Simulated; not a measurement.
**Single-point calculation of CaO**

CaO (Fm-3m, 2 atoms in the cell), computed with DFT, PBE, plane waves, PAW, no spin polarisation.

The structure derives from an entry of the Crystallography Open Database.

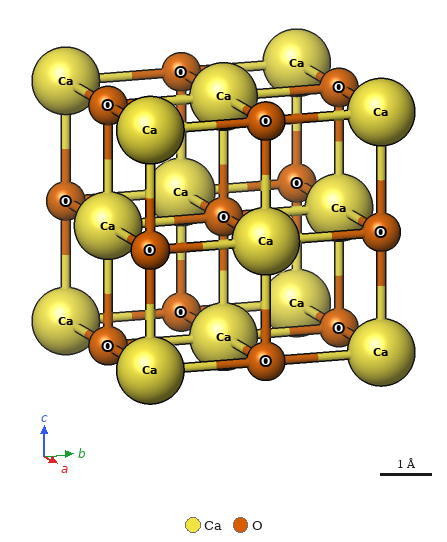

*The structure as given in the input (ball-and-stick view of the cell 4 times as large as that of the calculation, set on its symmetry axes, seen slightly off an axis).*

Near neighbours in the crystal (not all of them lie inside the picture): Ca has 6 O at 2.42 Å; O has 6 Ca at 2.42 Å.

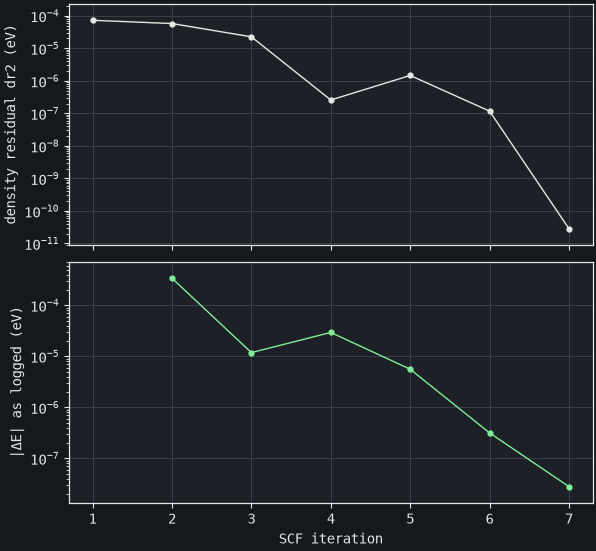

*Convergence of the self-consistent field: density residual dr2 and size of the energy change against the SCF iteration.*

The residual comes down, with one marked jump up, by a factor of about 6, at step 5.

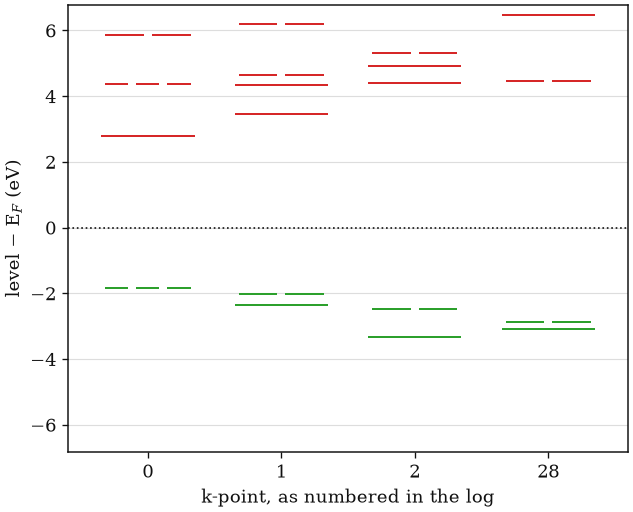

*Kohn–Sham levels near the Fermi level (dotted) at the few k-points that the log prints; levels within 0.02 eV of each other stand side by side.*

Among these points the highest filled and lowest empty levels are 4.61 eV apart; the gap on the full mesh, 3.66 eV, has an edge at a point that isn't printed.

The input that produced these results follows, with the program's output.

Input file
```yaml
crystal:
  lattice:
    - [0.0, 2.4150559799, 2.4150559799]
    - [2.4150559799, 0.0, 2.4150559799]
    - [2.4150559799, 2.4150559799, 0.0]
  atoms:
    - { symbol: Ca, position: [0.0, 0.0, 0.0] }
    - { symbol: O, position: [0.5, 0.5, 0.5] }
basis:
  ecutwfc: 420
kpoints:
  mp_grid: { grid: [8, 8, 8] }
hamiltonian:
  xc: pbe
scf:
  occupations: { method: gaussian, width: 0.02 }
  n_extra_bands: 32
output:
  forces: true
  eigenvalues: true
  stress: true
```

Run as:
```bash
dft run input.yaml --threads 1 --pin off --max-ram 2560MiB --backend cpu --events-out ev --progress --plain --runs-dir out
```

What the program printed
```
scf.n_extra_bands = 32 over 8 filled bands (N_el = 16.0): the run solves 40 bands
Engine: dft, x86_64-unknown-linux-gnu
Pseudopotentials: kind: paw
Pseudopotential: Ca, paw, valence charge 10, recommended cutoff 420 eV (normal), Ca.paw
Pseudopotential: O, paw, valence charge 6, recommended cutoff 420 eV (normal), O.paw
Functional definition: PBE
  parameter kappa = 0.804
  parameter beta = 0.06672455060314922
  exchange = pbe_x(kappa = kappa, mu = beta*pi^2/3)
  correlation = pbe_c(beta = beta)
Crystal: 2 atoms, lattice volume = 28.172 Å³
Basis set: ecut = 420 eV, 537 PW (Γ), exchange–correlation on 48×48×48 points (8 copies of the dense FFT grid, shifted against one another)
Bands: 40, of which v1, the nominal top of the filled ones, is band 8 counted from 1 (7 counted from 0)
Symmetry: 48 space group operations
Space group: Fm-3m (ITA 225), of the structure as read, at distance tolerance 3.0e-5 Å
k-points: 29 of 512
Non-local potential: Ca, projectors of the file, l = 0: 3, l = 1: 2, l = 2: 2
Non-local potential: O, projectors of the file, l = 0: 2, l = 1: 2, l = 2: 1
PAW form: soft (Blöchl's): semilocal exchange-correlation on the pseudo side does not see the compensation charge
PAW one-centre angular grid: Ca, 110 points (default); XC on 64 Gauss nodes
PAW one-centre angular grid: O, 110 points (default); XC on 64 Gauss nodes
Initial density: superposition of atomic densities (neutral atoms: chi_scale 0, normalization atom), corrected by the library's trained network
Initial wavefunctions: pseudopotential atomic-orbital guess
Functional: x = pbe(κ = 0.804, μ = 0.2195149727645171), c = pbe(β = 0.06672455060314922)
SCF iter   1: F=—  HF=-2387.722397 eV  |F-HF|=—  |Δ(HF+E_count)|=         —  Δρ=6.59e-4  dr2=7.26e-5  ethr=1.77e-3  ⟨swp⟩=5.3  Hψ=5413  notcnv=0  defer=363
preconditioner: auto → none  [insulator: Δε(μ)=3.657 eV  Ē_g=41.477 eV  σ=0.020 eV  W_gap=1.00  n_scr=8 (ndim 8)  ℏωp=26.2 eV  f_vac=0.000  D(μ)=0.00/eV (n_scr^D=0)  ε∞_Penn≈1.4]
SCF iter   2: F=—  HF=-2387.722736 eV  |F-HF|=—  |Δ(HF+E_count)|=   3.38e-4  Δρ=4.64e-4  dr2=5.76e-5  ethr=4.54e-7  ⟨swp⟩=2.2  Hψ=1700  notcnv=0  defer=700
SCF iter   3: F=—  HF=-2387.722748 eV  |F-HF|=—  |Δ(HF+E_count)|=   1.18e-5  Δρ=2.99e-4  dr2=2.25e-5  ethr=3.60e-7  ⟨swp⟩=1.0  Hψ=437  notcnv=0  defer=700
SCF iter   4: F=—  HF=-2387.722777 eV  |F-HF|=—  |Δ(HF+E_count)|=   2.93e-5  Δρ=6.86e-5  dr2=2.57e-7  ethr=1.41e-7  ⟨swp⟩=2.1  Hψ=524  notcnv=0  defer=700
SCF iter   5: F=—  HF=-2387.722782 eV  |F-HF|=—  |Δ(HF+E_count)|=   5.57e-6  Δρ=6.99e-5  dr2=1.46e-6  ethr=1.61e-9  ⟨swp⟩=2.0  Hψ=640  notcnv=0  defer=700
SCF iter   6: F=—  HF=-2387.722782 eV  |F-HF|=—  |Δ(HF+E_count)|=   3.15e-7  Δρ=1.95e-5  dr2=1.17e-7  ethr=1.61e-9  ⟨swp⟩=2.5  Hψ=588  notcnv=0  defer=700
SCF iter   7: F=-2387.722782 eV  HF=-2387.722782 eV  |F-HF|=1.68e-11  |Δ(HF+E_count)|=   2.78e-8  Δρ=3.18e-7  dr2=2.84e-11  ethr=6.25e-10  ⟨swp⟩=9.8  Hψ=6300  notcnv=0
SCF 1 converged in 7 iterations: F = -2387.722782 eV  dr2 = 2.84e-11
  greatest PAW one-centre occupation: 0.995 electrons in one spin orbital (limit 2), on the Ca atom at site 0 (counted from 0), in its partial waves of l = 0
SCF converged after 7 iterations
Free energy (F): -2387.722782 eV
Harris-Foulkes:  -2387.722782 eV  (|F-HF|=1.68e-11)
Internal energy: -2387.722782 eV  (E = F + TS)
E sigma→0 (E₀):  -2387.722782 eV
Fermi energy:    9.361596 eV
--- Per-component energies (eV) ---
  E_band       = -103.873568
  E_kinetic    = 455.703538
  E_local      = -899.290252  (includes V_loc(G=0)·N_el)
  E_nonlocal   = 111.441027
  E_hartree    = 298.227827
  E_xc         = -213.174742
  E_vxc        = -268.190407  (∫ρ·V_xc dr)
  E_paw        = -1016.250258  (= ΣΔE_a)
  E_vpaw       = -99.995529  (= ΣTr[D̂ρ^β])
  E_aug_tail   = 0.002387  (compensation charges beyond the density's cutoff)
  E_ewald      = -1124.382311
  E_smearing   = -0.000000  (= −TS)
  E_closure    = 0.000000  (closes the sum)
  Σ components = -2387.722782   (vs F -2387.722782, Δ=0.00e0)
--- Forces (eV/Å), atoms counted from 1 ---
  atom   1  Ca    -0.00000000     0.00000000    -0.00000000
  atom   2  O      0.00000000     0.00000000     0.00000000
  max |Σ_I F_I| component: 7.30e-30 eV/Å
--- Stress (GPa, compression-positive) ---
        0.047246       0.000000       0.000000
       -0.000000       0.047246       0.000000
       -0.000000      -0.000000       0.047246
  P = ⅓ Tr σ = 0.0472 GPa (0.472 kbar)
--- Band table (eV; the first three rows and the last of 29) ---
  k-point 0: bands = ["-30.1677", "-10.9431", "-10.9431", "-10.9431", "-7.9557", "7.5327", "7.5327", "7.5327", "12.1438", "13.7332", "13.7332", "13.7332", "15.2079", "15.2079", "22.4393", "29.7424", "29.7424", "29.7424", "34.6338", "34.6338", "34.6338", "35.2346", "35.2346", "35.2623", "35.2623", "35.2623", "43.8361", "48.6016", "48.6016", "48.6016", "52.3628", "52.3628", "55.0700", "55.0700", "55.0700", "56.1839", "65.0759", "65.0760", "65.0760", "66.0608"]
  k-point 1: bands = ["-30.1538", "-11.1373", "-10.9507", "-10.9507", "-7.7512", "7.0057", "7.3300", "7.3300", "12.8236", "13.6910", "13.9909", "13.9909", "15.5647", "15.5647", "23.0065", "28.7389", "29.1114", "29.1114", "32.9638", "32.9639", "34.4794", "35.2693", "35.2693", "35.4200", "37.5340", "37.5341", "45.1388", "46.9170", "46.9170", "48.8647", "53.6521", "53.6521", "54.0923", "55.9624", "55.9624", "56.6465", "62.1568", "62.1568", "63.3846", "64.1564"]
  k-point 2: bands = ["-30.1201", "-11.5322", "-10.9689", "-10.9689", "-7.3294", "6.0235", "6.8941", "6.8941", "13.7485", "14.2760", "14.6671", "14.6671", "16.4250", "16.4250", "23.2947", "27.2240", "27.2240", "28.1647", "32.4346", "32.4346", "32.8336", "35.0971", "35.0971", "36.7661", "40.0749", "40.0749", "45.1563", "45.1563", "48.0347", "49.6236", "51.4387", "53.5569", "53.5569", "56.4348", "56.4348", "57.1598", "59.1177", "60.4623", "60.5341", "60.5341"]
  k-point 28: bands = ["-30.0425", "-11.3399", "-11.3374", "-11.3374", "-7.3624", "6.2784", "6.4789", "6.4789", "13.8087", "13.8087", "15.8208", "16.9739", "17.4001", "21.2479", "21.5137", "21.5137", "24.4232", "29.1081", "29.1081", "34.3480", "36.1102", "37.4189", "38.6974", "38.6974", "40.7067", "42.5659", "43.2002", "43.2002", "44.9718", "45.1578", "48.2237", "48.2238", "50.4453", "50.4453", "53.8743", "56.7470", "56.8341", "60.1206", "61.9551", "61.9551"]
```

Results in brief

- outcome: converged
- space group (tolerance 0.01 Å): Fm-3m (225)
- electrons treated: 16
- free energy: −2387.7228 eV
- Fermi energy: 9.362 eV
- gap on the k-point mesh: 3.66 eV
- pressure: 0.05 GPa
- largest force (length of the vector): under 0.001 eV/Å
- hardware: 1 thread of Intel Xeon (Granite Rapids), 16 GiB of memory available, shared host
- wall time: 0.63 s
- peak memory: 0.34 GiB

Notes

Settings chosen away from the usual ones: scf.n_extra_bands set to 32.
